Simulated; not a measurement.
WC

```xyz
2
Lattice="2.9065 0.0000 0.0000 -1.4533 2.5171 0.0000 0.0000 0.0000 2.8366" Properties=species:S:1:pos:R:3 pbc="T T T"
W     0.0000    0.0000    0.0000
C     1.4533    0.8390    1.4183
```

Space group P-6m2; computed pressure about −10 GPa in this cell.

The calculation used an electronic-structure code Kohn-Sham DFT of a periodic cell, r2SCAN0 with D3(BJ), built-in PAW.

What can the converged valence pseudo-density and electron localisation function tell about the bonding?

W–C (2.20 Å): the density is about 0.67 e/Å³ at the midpoint; the ELF peaks at about 0.80 in the valence shell of C, 0.7 Å from its nucleus, and is about 0.30 at the midpoint.
W–W (2.84 Å): the density is about 0.37 e/Å³ at the midpoint; the ELF is about 0.30 at the midpoint.
The ELF has a maximum of about 0.70 in the space between the atoms, on no atom or two-centre bond.

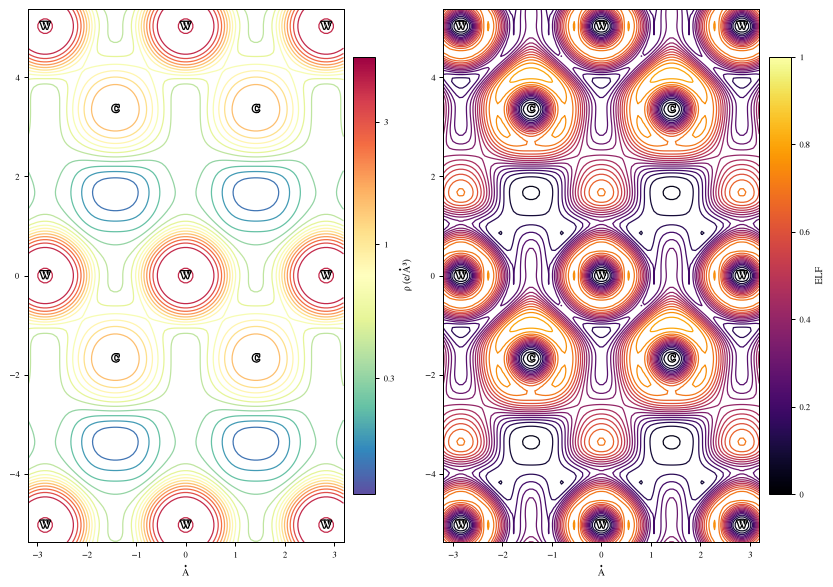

Computed valence pseudo-density and electron localisation function on the (110) plane of the conventional cell, in this order. 

The density is the valence pseudo-density of a PAW calculation; it isn't the true density close to the nuclei.

The r2SCAN0+D3(BJ) single point behind this (2 atoms in its input) needed 11 s of wall time on 2 threads of Arm Neoverse V1, with a peak memory of 0.69 GiB. Launch command: `dft run input.yaml --threads 2 --pin off --max-ram 5632MiB --backend cpu --events-out ev --progress --plain --runs-dir out`. The host was shared, so the time is rough. The program was a development build.
